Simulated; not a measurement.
# ZnGeAs2 (R3m): scan of the energy under strain from a Python script

A script is to give a scan of the energy under strain; the system is ZnGeAs2 (R3m).

Program: the Python package of the program. Level of theory: DFT r2SCAN, plane waves, PAW. These are calculated values, not measurements.

## (1) The structure

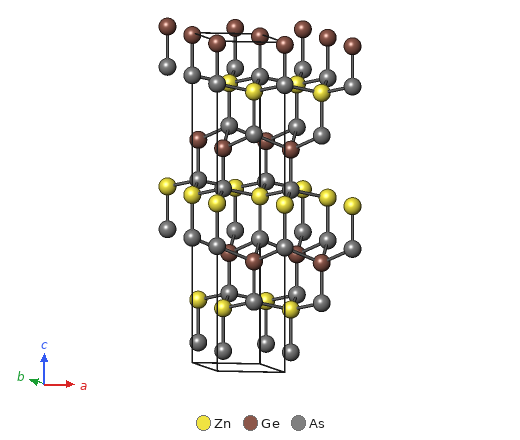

The structure that the script starts from, seen slightly off an axis (zinc yellow, germanium brown, arsenic grey). 2×2×1 cells are drawn. The cell is the conventional one. Atoms on cell faces are repeated.

The script holds or builds the structure itself.

## (2) Script

strain_zngeas2.py reads:

```python
import dft as az
import matplotlib.pyplot as plt
import numpy as np

VECTORS = np.array([
    [2.035039, 1.17493, 6.591183],
    [-2.035039, 1.17493, 6.591183],
    [0.0, -2.349861, 6.591183],
])
SITES = [
    ("Zn", [0.508062, 0.508062, 0.508062]),
    ("Ge", [0.992882, 0.992882, 0.992882]),
    ("As", [0.870696, 0.870696, 0.870696]),
    ("As", [0.37836, 0.37836, 0.37836]),
]


def crystal_on(cell):
    crystal = az.Crystal(lattice=az.Lattice.of(cell))
    for symbol, position in SITES:
        crystal = crystal.atom(symbol, position)
    return crystal

values = np.linspace(-0.02, 0.02, 5)
energies = []
for d in values:
    strain = d / 2 * (np.ones((3, 3)) - np.eye(3))
    cell = VECTORS @ (np.eye(3) + strain)
    job = (
        crystal_on(cell).calculation()
        .functional(az.Functional.R2SCAN)
        .pseudopotentials("paw")
        .occupations("gaussian", width=0.05)
        .basis(520)
        .kpoints(6, 6, 6)
    )
    r = job.run(threads=1, pin="off").report
    energies.append(r["free_energy_ev"] / len(SITES))
    print(f"d = {d:+.4f}  F = {energies[-1]:.5f} eV/atom")
energies = np.array(energies)

for value, e in zip(values, energies):
    print(f"strain {value:7.3f}   E - Emin = {1000 * (e - energies.min()):9.3f} meV/atom")
plt.figure(figsize=(4.5, 3))
plt.plot(values, 1000 * (energies - energies.min()), "o-")
plt.xlabel("strain")
plt.ylabel("meV/atom")
plt.tight_layout()
plt.savefig("strain.png", dpi=100)
curvature = 2 * np.polyfit(values, energies, 3)[1]
volume = abs(np.linalg.det(VECTORS)) / len(SITES)
print(f"d2E/dd2 over the volume: {curvature / volume * 160.21766:.1f} GPa")
```

## (3) The input behind the calls

The engine receives this input (first run):

```yaml
crystal:
  lattice:
    - [1.95737787, 1.0886677800000002, 6.55908331]
    - [-2.11270013, 1.12936856, 6.59978409]
    - [-0.04241322, -2.4157728300000003, 6.61468161]
  atoms:
    - { symbol: Zn, position: [0.508062, 0.508062, 0.508062] }
    - { symbol: Ge, position: [0.992882, 0.992882, 0.992882] }
    - { symbol: As, position: [0.870696, 0.870696, 0.870696] }
    - { symbol: As, position: [0.37836, 0.37836, 0.37836] }
basis:
  ecutwfc: 520.0
kpoints:
  mp_grid:
    grid: [6, 6, 6]
hamiltonian:
  xc: r2scan
  pseudopotentials:
    kind: paw
scf:
  occupations:
    method: gaussian
    width: 0.05
```

## (4) Running it

The run is started by

```bash
$ python strain_zngeas2.py
```

Standard output:

```text
d = -0.0200  F = -4339.58156 eV/atom
d = -0.0100  F = -4339.58342 eV/atom
d = +0.0000  F = -4339.58404 eV/atom
d = +0.0100  F = -4339.58342 eV/atom
d = +0.0200  F = -4339.58155 eV/atom
strain  -0.020   E - Emin =     2.474 meV/atom
strain  -0.010   E - Emin =     0.618 meV/atom
strain   0.000   E - Emin =     0.000 meV/atom
strain   0.010   E - Emin =     0.619 meV/atom
strain   0.020   E - Emin =     2.485 meV/atom
d2E/dd2 over the volume: 84.1 GPa
```

Wall time 2 min (1 thread of AMD EPYC 9R45 (Zen 5), shared host); peak memory 0.87 GiB.

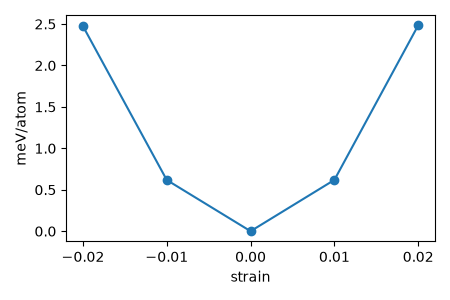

The script's own figure, strain.png.

## (5) Inputs of later runs

The engine's inputs for some of the other runs:

Run 2, against run 1:

```diff
@@ -3,3 +3,3 @@
-    - [1.95737787, 1.0886677800000002, 6.55908331]
-    - [-2.11270013, 1.12936856, 6.59978409]
-    - [-0.04241322, -2.4157728300000003, 6.61468161]
+    - [1.9962084349999998, 1.13179889, 6.575133155]
+    - [-2.073869565, 1.15214928, 6.5954835450000004]
+    - [-0.02120661, -2.3828169150000003, 6.602932305]
```

Run 3, against run 1:

```diff
@@ -3,3 +3,3 @@
-    - [1.95737787, 1.0886677800000002, 6.55908331]
-    - [-2.11270013, 1.12936856, 6.59978409]
-    - [-0.04241322, -2.4157728300000003, 6.61468161]
+    - [2.035039, 1.17493, 6.591183]
+    - [-2.035039, 1.17493, 6.591183]
+    - [0.0, -2.349861, 6.591183]
```

Run 5, against run 1:

```diff
@@ -3,3 +3,3 @@
-    - [1.95737787, 1.0886677800000002, 6.55908331]
-    - [-2.11270013, 1.12936856, 6.59978409]
-    - [-0.04241322, -2.4157728300000003, 6.61468161]
+    - [2.11270013, 1.2611922199999999, 6.62328269]
+    - [-1.95737787, 1.22049144, 6.58258191]
+    - [0.04241322, -2.28394917, 6.56768439]
```

## (6) The runs side by side

The 5 runs, in the order started:

| run | strain | energy from run 3 (meV/atom) | SCF cycles | CPU time (s) |
| --- | --- | --- | --- | --- |
| 1 | -0.020 | 2.47 | 8 | 27 |
| 2 | -0.010 | 0.62 | 8 | 28 |
| 3 | 0.000 | 0.00 | 8 | 9.2 |
| 4 | 0.010 | 0.62 | 8 | 27 |
| 5 | 0.020 | 2.48 | 8 | 26 |

Energies are free energies F = E - TS of the smeared occupations. 

## (7) Summary of results

| quantity | value |
| --- | --- |
| curvature under the strain | 84.1 GPa |
| runs compared | 5 |
| range of energy | 2.48 meV/atom |
| lowest point, strain | 0.000 |

What this shows: Against the unstrained cell the energy per atom changes by +2.47 meV at one end of the scan and +2.48 meV at the other, and its second derivative over the volume is 84.1 GPa. Notes:
- For a metal this k-point mesh is coarse: on a finer one energies can move by several to tens of meV an atom and pressures by half a GPa or more, differences at one mesh by less.
- The curvature belongs to this strain pattern and to the cell's stress; it equals a single elastic constant only for simple patterns.
- In a metal a curvature from energy changes of a few meV or less hangs on mesh and smearing, in size and even in sign.
- The structure comes from a database of computed cells and needn't be a stable or known phase.
- The ions keep their fractional positions (clamped ions).
